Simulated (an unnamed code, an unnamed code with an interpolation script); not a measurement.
**GeS (Pnma): quasiparticle bands by Wannier interpolation**

Wanted: quasiparticle gap and band widths of GeS (Pnma) over the whole zone.

Calculated with the unnamed code; PBEsol, Wannier functions and G0W0, plane waves, PAW.

**The experiments to reproduce.**

- Gap 1.78 eV: optical gap: neutral exciton X, direct transition at Gamma, polarized along armchair; exciton binding not added; photoluminescence and reflectance contrast; 5 K; bulk crystal (“Anisotropic Optical and Vibrational Properties of GeS”, 2021, pmc:8624986).

- Gap 1.778 eV: optical gap: free neutral exciton (X) energy extrapolated to 0 K, armchair polarized, from PL; temperature-dependent photoluminescence, O'Donnell fit; 0 K; bulk crystal (about 50 nm thick flake encapsulated in h-BN) (“Optical properties of orthorhombic germanium sulfide: Unveiling the Anisotropic Nature of Wannier Exciton”, 2023, arxiv:2305.00174).

## (1) Starting point

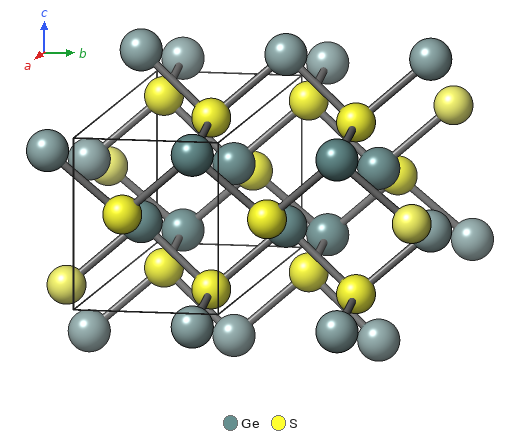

The starting structure, seen slightly off an axis (germanium teal, sulfur yellow). 1×2×1 cells are drawn. Some periodic images of atoms are drawn too.

The cell and positions come from the Crystallography Open Database and are kept as given unless a step says otherwise.

## (2) PBEsol bands

The cheap functional maps the bands first; the places of the edges decide which points the dearer methods must see.

This step: DFT, PBEsol, plane waves, PAW; PAW set soft_1.

File input.yaml:

```yaml
crystal:
  lattice:
    - [10.481, 0.0, 0.0]
    - [0.0, 3.646, 0.0]
    - [0.0, 0.0, 4.299]
  atoms:
    - { symbol: Ge, position: [0.1221, 0.25, 0.1277] }
    - { symbol: Ge, position: [0.3779, 0.75, 0.6277] }
    - { symbol: Ge, position: [0.6221, 0.25, 0.3723] }
    - { symbol: Ge, position: [0.8779, 0.75, 0.8723] }
    - { symbol: S, position: [0.8495, 0.25, 0.5023] }
    - { symbol: S, position: [0.6505, 0.75, 0.0023] }
    - { symbol: S, position: [0.3495, 0.25, 0.9977] }
    - { symbol: S, position: [0.1505, 0.75, 0.4977] }
kpoints:
  mp_grid: { grid: [2, 4, 4] }
  band_path:
    path:
      - [[0.0, 0.0, 0.0], [0.5, 0.0, 0.0], [0.5, 0.5, 0.0], [0.0, 0.5, 0.0], [0.0, 0.0, 0.0], [0.0, 0.0, 0.5], [0.5, 0.0, 0.5], [0.5, 0.5, 0.5], [0.0, 0.5, 0.5], [0.0, 0.0, 0.5]]
      - [[0.5, 0.0, 0.0], [0.5, 0.0, 0.5]]
      - [[0.0, 0.5, 0.0], [0.0, 0.5, 0.5]]
      - [[0.5, 0.5, 0.0], [0.5, 0.5, 0.5]]
    npoints: 10
hamiltonian:
  xc: pbesol
  pseudopotentials: { kind: paw, paw: { folder: soft_1 }, xc_functional: pbe }
scf:
  occupations: { method: fermi_dirac, width: 0.02 }
  n_extra_bands: 87
output:
  eigenvalues: true
  fatbands: true
  write_density: true
  write_potential: true
  elf: true
  volumetric_format: npy
```

Started as:

```
$ dft run input.yaml --threads 3 --pin off --max-ram 92160MiB --backend cuda --events-out ev --progress --plain --runs-dir out --devices 1 --max-vram 13GiB
```

Numbers of over 12 decimals in the logs are rounded to 6 here.

Log:

```text
scf.n_extra_bands = 87 over 40 filled bands (N_el = 80.0): the run solves 127 bands
GPUs: using 1 of 1 available (devices: 1).
Engine: dft, x86_64-unknown-linux-gnu
Pseudopotentials: kind: paw
Pseudopotential: Ge, paw, valence charge 14, recommended cutoff 420 eV (normal), soft_1/Ge.paw
Pseudopotential: S, paw, valence charge 6, recommended cutoff 420 eV (normal), soft_1/S.paw
Functional definition: PBEsol
  exchange = pbesol_x
  correlation = pbesol_c
device memory: the entry about to start is reckoned to put 5.9 GiB on a device that reports 40.3 GiB free (of which the cap on the GPU budget leaves the run 13.0 GiB)
GPU FFT provider: cuFFT
GPU libraries: cuBLAS 13.8.2, cuFFT 12.4.0, cuSOLVER 12.3.4
Crystal: 8 atoms, lattice volume = 164.281 Å³
Basis set: ecut = 420 eV, 3225 PW (Γ)
Bands: 127, of which v1, the nominal top of the filled ones, is band 40 counted from 1 (39 counted from 0)
Symmetry: 8 space group operations
Space group: Pnma (ITA 62), of the structure as read, at distance tolerance 5.5e-5 Å
k-points: 18 of 32
Non-local potential: Ge, projectors of the file, l = 0: 2, l = 1: 2, l = 2: 3, l = 3: 1
Non-local potential: S, projectors of the file, l = 0: 2, l = 1: 2, l = 2: 1
PAW form: soft (Blöchl's): semilocal exchange-correlation on the pseudo side does not see the compensation charge
PAW frozen core: Ge, regenerated for the run's functional, and the local potential with it (the file was generated under x = pbe(κ = 0.804, μ = 0.219515), c = pbe(β = 0.066725))
PAW frozen core: S, regenerated for the run's functional, and the local potential with it (the file was generated under x = pbe(κ = 0.804, μ = 0.219515), c = pbe(β = 0.066725))
PAW one-centre angular grid: Ge, 590 points (default); XC on 64 Gauss nodes
PAW one-centre angular grid: S, 110 points (default); XC on 64 Gauss nodes
Initial density: superposition of atomic densities (chi_scale 0.1, normalization cell, long waves kept (reshape's long-wave potential 0.02 eV rms))
Initial wavefunctions: pseudopotential atomic-orbital guess
GPU buffer pool allocated for 54000 grid points (all kernels)
GPU transforms: local potential and band sums: pruned to the plane-wave sphere, on 72×25×30
Functional: x = pbesol(κ = 0.804, μ = 0.123457), c = pbesol(β = 0.046)
SCF iter   1: F=—  HF=-20556.299181 eV  |F-HF|=—  |Δ(HF+E_count)|=         —  Δρ=2.87e-2  dr2=1.12e0  ethr=3.10e-3  ⟨swp⟩=5.1  Hψ=9979  notcnv=0  defer=1227
preconditioner: auto → Resta (q_TF=auto, 2.420 Å⁻¹)  ε∞=1.6  [insulator: Δε(μ)=1.089 eV  Ē_g=32.937 eV  σ=0.020 eV  W_gap=1.00  n_scr=44 (ndim 8)  ℏωp=25.9 eV  f_vac=0.000  D(μ)=0.00/eV (n_scr^D=0)  ε∞_Penn≈1.6]
SCF iter   2: F=—  HF=-20556.036038 eV  |F-HF|=—  |Δ(HF+E_count)|=   2.63e-1  Δρ=1.34e-2  dr2=2.00e-1  ethr=1.40e-3  ⟨swp⟩=2.0  Hψ=2761  notcnv=0  defer=1446
SCF iter   3: F=—  HF=-20556.001709 eV  |F-HF|=—  |Δ(HF+E_count)|=   3.43e-2  Δρ=3.03e-3  dr2=1.44e-2  ethr=2.50e-4  ⟨swp⟩=2.2  Hψ=1212  notcnv=0  defer=1447
SCF iter   4: F=—  HF=-20555.999723 eV  |F-HF|=—  |Δ(HF+E_count)|=   1.99e-3  Δρ=7.57e-4  dr2=1.09e-3  ethr=1.80e-5  ⟨swp⟩=3.1  Hψ=1736  notcnv=0  defer=1447
SCF iter   5: F=—  HF=-20555.999733 eV  |F-HF|=—  |Δ(HF+E_count)|=   9.38e-6  Δρ=1.66e-4  dr2=5.46e-5  ethr=1.36e-6  ⟨swp⟩=2.9  Hψ=1531  notcnv=0  defer=1447
SCF iter   6: F=—  HF=-20555.999818 eV  |F-HF|=—  |Δ(HF+E_count)|=   8.57e-5  Δρ=3.88e-5  dr2=3.52e-6  ethr=6.83e-8  ⟨swp⟩=2.8  Hψ=1670  notcnv=0  defer=1447
SCF iter   7: F=—  HF=-20555.999816 eV  |F-HF|=—  |Δ(HF+E_count)|=   2.45e-6  Δρ=1.16e-5  dr2=1.27e-7  ethr=4.40e-9  ⟨swp⟩=2.0  Hψ=1559  notcnv=0  defer=1447
SCF iter   8: F=-20555.999816 eV  HF=-20555.999816 eV  |F-HF|=8.66e-9  |Δ(HF+E_count)|=   1.18e-7  Δρ=2.91e-6  dr2=1.11e-8  ethr=1.25e-10  ⟨swp⟩=11.3  Hψ=15355  notcnv=0
SCF 1 converged in 8 iterations: F = -20555.999816 eV  dr2 = 1.11e-8
[...]
device memory: the entry about to start is reckoned to put 5.0 GiB on a device that reports 40.3 GiB free (of which the cap on the GPU budget leaves the run 13.0 GiB)
NSCF: frozen V_eff on 124 k-points
SCF converged after 8 iterations
Free energy (F): -20555.999816 eV
Harris-Foulkes:  -20555.999816 eV  (|F-HF|=8.66e-9)
Internal energy: -20555.999816 eV  (E = F + TS)
E sigma→0 (E₀):  -20555.999816 eV
Fermi energy:    7.974665 eV
--- Per-component energies (eV) ---
  E_band       = -609.248224
  E_kinetic    = 785.185153
  E_local      = -9403.146315  (includes V_loc(G=0)·N_el)
  E_nonlocal   = 998.039959
  E_hartree    = 4382.150850
  E_xc         = -637.030580
  E_vxc        = -590.619787  (∫ρ·V_xc dr)
  E_paw        = -10235.041963  (= ΣΔE_a)
  E_vpaw       = -1163.012148  (= ΣTr[D̂ρ^β])
  E_aug_tail   = 0.000068  (compensation charges beyond the density's cutoff)
  E_ewald      = -6450.076537
  E_core_change = 3.919549  (= ΣΔE_core)
  E_smearing   = -0.000000  (= −TS)
  E_closure    = 0.000000  (closes the sum)
  Σ components = -20555.999816   (vs F -20555.999816, Δ=0.00e0)
--- Band table (eV; the first three rows and the last of 18) ---
  k-point 0: bands = [... 36 lower, 5.7958, 6.5895, 6.6010, 7.4491, 8.4996, 9.9330, 10.1305, 10.4337, ... 83 higher]
  k-point 1: bands = [... 36 lower, 5.8125, 6.4041, 7.1894, 7.3660, 8.8966, 9.2652, 9.8398, 10.1705, ... 83 higher]
  k-point 2: bands = [... 36 lower, 6.4710, 6.4710, 7.2492, 7.2492, 9.1120, 9.1120, 9.9997, 9.9997, ... 83 higher]
  k-point 17: bands = [... 36 lower, 6.0067, 6.0067, 6.0067, 6.0067, 10.2120, 10.2120, 10.2120, 10.2120, ... 83 higher]
```

Wall time 18 s (1 × NVIDIA H100 80GB HBM3 (shared by 6 runs) with 3 threads of AMD EPYC 7R13 (Zen 3), shared host); peak memory 1.1 GiB; 44 s of CPU time.

Numbers from this step:

* filled bands: 40
* gap: 1.047 eV
* valence top at: k = (0.000, 0.000, 0.300)
* conduction bottom at: Γ
* least direct gap: 1.050 eV

The gap is indirect, with the least direct gap 0.003 eV higher.

Electronic bands along the path, in eV, zero at the top of the highest nominally filled band:

```
    point  band 37  band 38  band 39  band 40  band 41  band 42  band 43  band 44
        Γ    -1.66    -0.86    -0.85     0.00     1.05     2.48     2.68     2.98
        X    -1.90    -1.90    -0.37    -0.37     2.31     2.31     2.56     2.56
        S    -1.51    -1.51    -1.51    -1.51     1.76     1.76     1.76     1.76
        Y    -1.46    -1.46    -1.13    -1.13     1.47     1.47     1.52     1.52
        Γ    -1.66    -0.86    -0.85     0.00     1.05     2.48     2.68     2.98
        Z    -0.98    -0.98    -0.20    -0.20     1.66     1.66     2.55     2.55
        U    -0.74    -0.74    -0.23    -0.23     1.64     1.64     2.39     2.39
        R    -1.45    -1.45    -1.45    -1.45     2.76     2.76     2.76     2.76
        T    -2.20    -2.20    -1.40    -1.40     3.09     3.09     3.28     3.28
        Z    -0.98    -0.98    -0.20    -0.20     1.66     1.66     2.55     2.55
jump to X    -1.90    -1.90    -0.37    -0.37     2.31     2.31     2.56     2.56
        U    -0.74    -0.74    -0.23    -0.23     1.64     1.64     2.39     2.39
jump to Y    -1.46    -1.46    -1.13    -1.13     1.47     1.47     1.52     1.52
        T    -2.20    -2.20    -1.40    -1.40     3.09     3.09     3.28     3.28
jump to S    -1.51    -1.51    -1.51    -1.51     1.76     1.76     1.76     1.76
        R    -1.45    -1.45    -1.45    -1.45     2.76     2.76     2.76     2.76
```

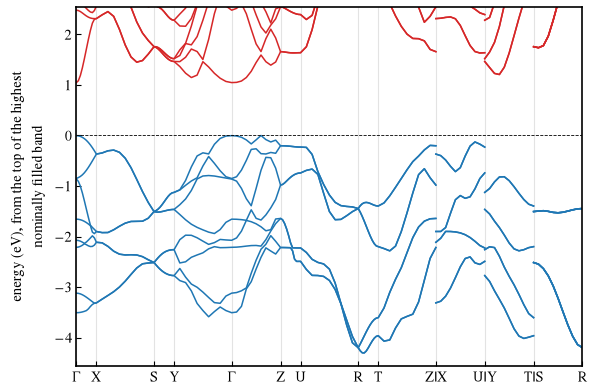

Electronic bands along the path; lines of filled and empty bands in two colours.

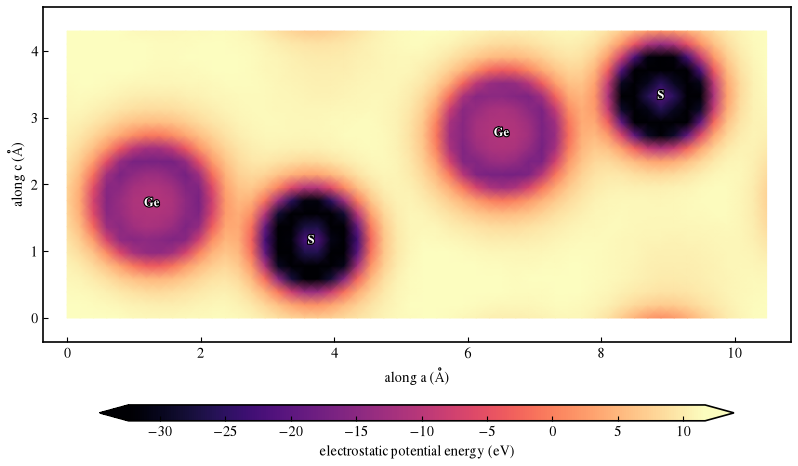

Electrostatic potential energy in the ac plane at fractional y = 0.250, with atoms of Ge and S within 0.2 Å of it. With pseudopotentials it is smooth inside the atoms' cores, unlike the true potential. The map starts off the cell's origin, so that atoms lie inside it.

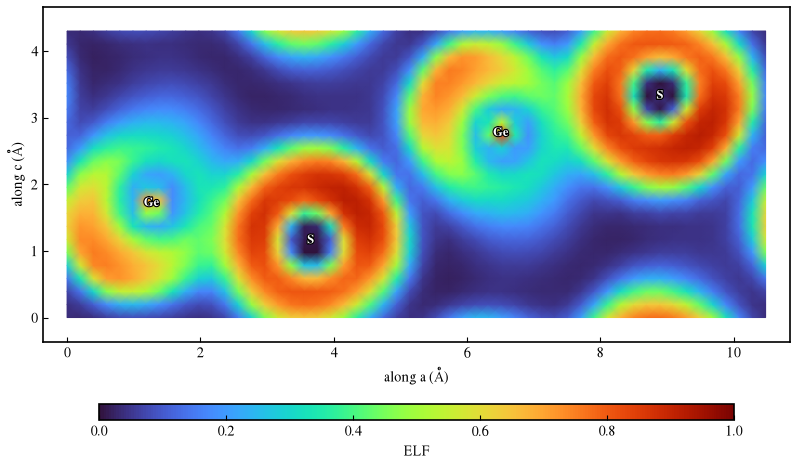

ELF in the ac plane at fractional y = 0.250, with atoms of Ge and S within 0.2 Å of it. It is the smooth field of the valence electrons, not physical close to the nuclei. The map starts off the cell's origin, so that atoms lie inside it.

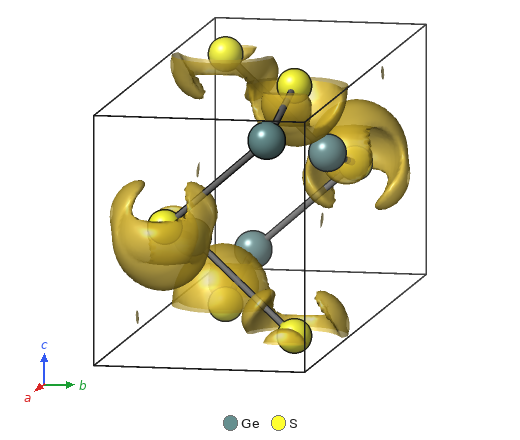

Surface of ELF = 0.84.

## (3) Wannier functions (Ge:4s Ge:4p S:3p) on 4×8×8

Localised functions give a small Hamiltonian that interpolates between mesh points at no cost.

This step: maximally localised Wannier functions, PBEsol, plane waves, PAW; PAW set soft_1.

input.yaml, the sections that differ from step 2:

```yaml
kpoints:
  mp_grid: { grid: [2, 4, 4] }
scf:
  occupations: { method: fixed }
  n_extra_bands: 87
output:
  wannier:
    kmesh: [4, 8, 8]
    projections:
      - { species: Ge, l: s, shell: 4 }
      - { species: Ge, l: p, shell: 4 }
      - { species: S, l: p, shell: 3 }
    minimise: true
    write_hr: true
    seedname: w
    conv_tol: 1.0e-06
    max_iter: 20000
    stability_check: false
    disentanglement:
      window: [-1.64, 15.73]
      frozen_window: [-1.64, 11.2]
      conv_tol: 1.0e-08
# crystal, hamiltonian: as in step 2
```

Log:

```text
[...]
GPUs: using 1 of 1 available (devices: 1).
[...]
GPU FFT provider: cuFFT
GPU libraries: cuBLAS 13.8.2, cuFFT 12.4.0, cuSOLVER 12.3.4
Crystal: 8 atoms, lattice volume = 164.281 Å³
Basis set: ecut = 420 eV, 3225 PW (Γ)
Bands: 127, of which v1, the nominal top of the filled ones, is band 40 counted from 1 (39 counted from 0)
Symmetry: 8 space group operations
[...]
k-points: 18 of 32
[...]
GPU buffer pool allocated for 54000 grid points (all kernels)
[...]
SCF iter   1: F=—  HF=-20556.299472 eV  |F-HF|=—  |Δ(HF+E_count)|=         —  Δρ=2.87e-2  dr2=1.12e0  ethr=3.10e-3  ⟨swp⟩=4.0  Hψ=8013  notcnv=0  defer=1506
[...]
SCF iter   8: F=-20555.999816 eV  HF=-20555.999816 eV  |F-HF|=1.31e-8  |Δ(HF+E_count)|=   5.41e-8  Δρ=4.80e-6  dr2=2.42e-8  ethr=1.25e-10  ⟨swp⟩=12.0  Hψ=17345  notcnv=0
SCF 1 converged in 8 iterations: F = -20555.999816 eV  dr2 = 2.42e-8
[...]
NSCF: frozen V_eff on 18 k-points
the band table was solved once the SCF had ended and its energy, with any forces and stress, was formed, with the checks that follow a solve (8092 applications of the Hamiltonian). They found nothing against the state; the energy, forces and stress were not computed again (output.eigenvalues in the input reference)
[...]
the Wannier pass solved 79 of the 256 points of its mesh, and has the states at the others by symmetry: states obtained by the crystal's operations at points that were solved too leave a residual of 4.39e-13 eV (read by the count's bands and the next), within 1.11e-5 eV
SCF converged after 8 iterations
Free energy (F): -20555.999816 eV
[...]
Internal energy: -20555.999816 eV  (E = F + TS)
E sigma→0 (E₀):  -20555.999816 eV
Fermi energy:    7.449119 eV
[...]
--- Band table (eV; the first three rows and the last of 18) ---
  k-point 0: bands = [... 36 lower, 5.7958, 6.5895, 6.6009, 7.4491, 8.4995, 9.9330, 10.1305, 10.4337, ... 83 higher]
  k-point 1: bands = [... 36 lower, 5.8124, 6.4041, 7.1894, 7.3660, 8.8965, 9.2652, 9.8398, 10.1705, ... 83 higher]
  k-point 2: bands = [... 36 lower, 6.4710, 6.4710, 7.2492, 7.2492, 9.1120, 9.1120, 9.9996, 9.9996, ... 83 higher]
  k-point 17: bands = [... 36 lower, 6.0067, 6.0067, 6.0067, 6.0067, 10.2119, 10.2119, 10.2119, 10.2119, ... 83 higher]
Wannier search: line search 1 of at most 20000: gauge-dependent spread (as the search counts it) 15.0361967 Å², largest recent change 6.6e-1 Å² against conv_tol 1.0e-6 Å², 0 stops escaped
[...]
```

Elapsed: 29 s, on 1 × NVIDIA H100 80GB HBM3 (shared by 6 runs) with 3 threads; peak memory 1.4 GiB; 43 s of CPU time.

This step gave:

```
gauge-invariant spread     : 58.66 Å²
diagonal spread            : 0.2406 Å²
off-diagonal spread        : 8.808 Å²
total spread               : 67.71 Å²
least projectability       : 0.2500
localisation steps         : 680
disentanglement steps      : 86
r.m.s. interpolation error : 0.002602 eV
r.m.s. error near the gap  : 0.003759 eV
```

Near the gap the model misses directly solved bands by 3.8 meV r.m.s. and by 51 meV at most in the window tested. This tests the starting bands, not the corrections carried with them.

Wannier functions, by row:

```
function  x (Å)  y (Å)   z (Å)  spread (Å²)  nearest atom  distance (Å)
       1  1.862  0.912   0.939        2.925           Ge1         0.701
       2  3.379  2.735   3.088        2.925           Ge2         0.701
       3  7.102  0.912   1.211        2.925           Ge3         0.701
       4  8.619  2.734    3.36        2.925           Ge4         0.701
       5  1.336  0.912  -0.058        2.395           Ge1         0.609
       6  0.681  0.912   0.904        2.563           Ge1         0.697
       7  1.359  0.911   0.419        3.415           Ge1         0.152
       8  3.904  2.735   2.092        2.395           Ge2         0.609
       9   4.56  2.735   3.054        2.563           Ge2         0.697
      10  3.881  2.734   2.569        3.415           Ge2         0.152
      11  6.577  0.912   2.207        2.395           Ge3         0.609
      12  5.921  0.912   1.245        2.563           Ge3         0.697
      13    6.6  0.911    1.73        3.415           Ge3         0.152
      14  9.145  2.734   4.357        2.395           Ge4         0.609
      15    9.8  2.734   3.395        2.563           Ge4         0.697
      16  9.122  2.735    3.88        3.415           Ge4         0.152
      17  8.883  0.912   2.081        1.854            S5         0.081
      18  9.007  0.912   2.224        1.923            S5         0.122
      19  8.867  0.911   2.107        1.852            S5         0.064
      20  6.838  2.734  -0.069        1.854            S6         0.081
      21  6.714  2.734   0.075        1.923            S6         0.122
      22  6.854  2.735  -0.043        1.852            S6         0.064
      23  3.643  0.912   4.368        1.854            S7         0.081
      24  3.767  0.912   4.224        1.923            S7         0.122
      25  3.627  0.911   4.342        1.852            S7         0.064
      26  1.598  2.735   2.218        1.854            S8         0.081
      27  1.474  2.735   2.075        1.923            S8         0.122
      28  1.614  2.734   2.192        1.852            S8         0.064
```

Frozen up to 3.75 eV; above it the model need not follow the bands. The electronic bands at the labelled points (eV, zero at the valence-band top):

(Unchanged from step 2.)

The same for Kohn-Sham, solved directly:

```
point  band 37  band 38  band 39  band 40  band 41  band 42  band 43  band 44
    Γ    -1.66    -0.86    -0.85     0.00     1.05     2.48     2.68     2.98
    X    -1.90    -1.90    -0.37    -0.37     2.31     2.31     2.56     2.56
    S    -1.51    -1.51    -1.51    -1.51     1.76     1.76     1.76     1.76
    Y    -1.46    -1.46    -1.13    -1.13     1.47     1.47     1.52     1.52
    Γ    -1.66    -0.86    -0.85     0.00     1.05     2.48     2.68     2.98
    Z    -0.98    -0.98    -0.20    -0.20     1.66     1.66     2.55     2.55
    U    -0.74    -0.74    -0.23    -0.23     1.64     1.64     2.39     2.39
    R    -1.45    -1.45    -1.45    -1.45     2.76     2.76     2.76     2.76
    T    -2.20    -2.20    -1.40    -1.40     3.09     3.09     3.28     3.28
    Z    -0.98    -0.98    -0.20    -0.20     1.66     1.66     2.55     2.55
    X    -1.90    -1.90    -0.37    -0.37     2.31     2.31     2.56     2.56
    U    -0.74    -0.74    -0.23    -0.23     1.64     1.64     2.39     2.39
    Y    -1.46    -1.46    -1.13    -1.13     1.47     1.47     1.52     1.52
    T    -2.20    -2.20    -1.40    -1.40     3.09     3.09     3.28     3.28
```

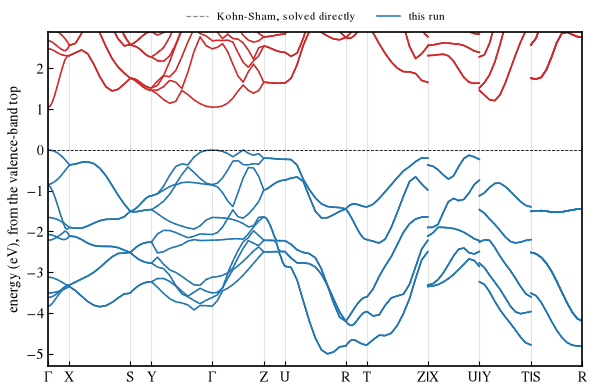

Electronic bands along the path; lines of filled and empty bands in two colours; dashed: Kohn-Sham, solved directly.

[end of part 1 of 3]

[Paths, hosts, dates, memory and timing lines, banners, echoed tables and standing remarks are left out of the program output.]

[Logs are printed without paths, hosts, clocks, repeated set-up lines and the standing remarks that a program may print on its own settings, such as how far it seeks lower states.]

[Runs of the session that timed out or met a known fault of the program may be left out.]

[Hosts, paths, dates, database ids (printed as entryN), source tags and the programs' standing remarks are cut or masked in the printed files.]
